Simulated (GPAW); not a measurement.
# CsGeBr₃: electron bands

CsGeBr₃, cubic, space group Pm3̄m (No. 221), with a = 5.533 Å. These bands were taken from an LDA calculation by GPAW (a plane-wave cutoff of 450 eV). Dots are the computed points. Zero is the top of the valence band.

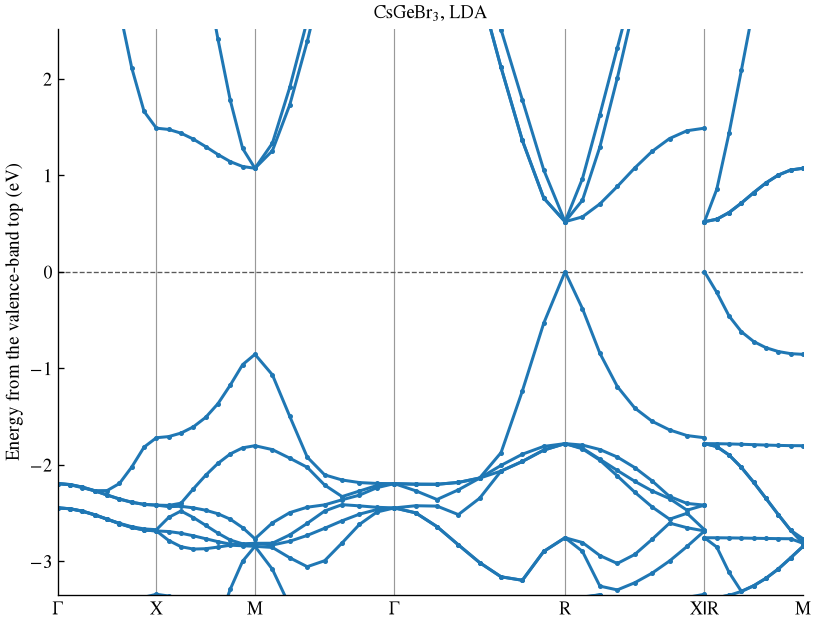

Both band edges lie at R on this path. The gap is 0.52 eV and direct on this path, to within 0.01 eV. Gaps from LDA tend to fall short of measured ones, often by a third or more. The run leaves out spin–orbit coupling, which splits some of these bands by up to a few tenths of an eV. The structure is taken as given: this run doesn't tell whether it is the form that the compound takes at room conditions.

Wall times in the study that this comes from, which may hold more runs than are used here (GPAW, LDA, CsGeBr3, 5 atoms, cutoff 450 eV), all on 4 MPI ranks of Arm Neoverse V2, shared host:

| run | k-mesh | wall time |
| --- | --- | --- |
| SCF | 4×4×4 | 7.6 s |
| bands | – | 19 s |

Each time is that of one step. Some steps read the files of earlier runs, which need not all be listed here.
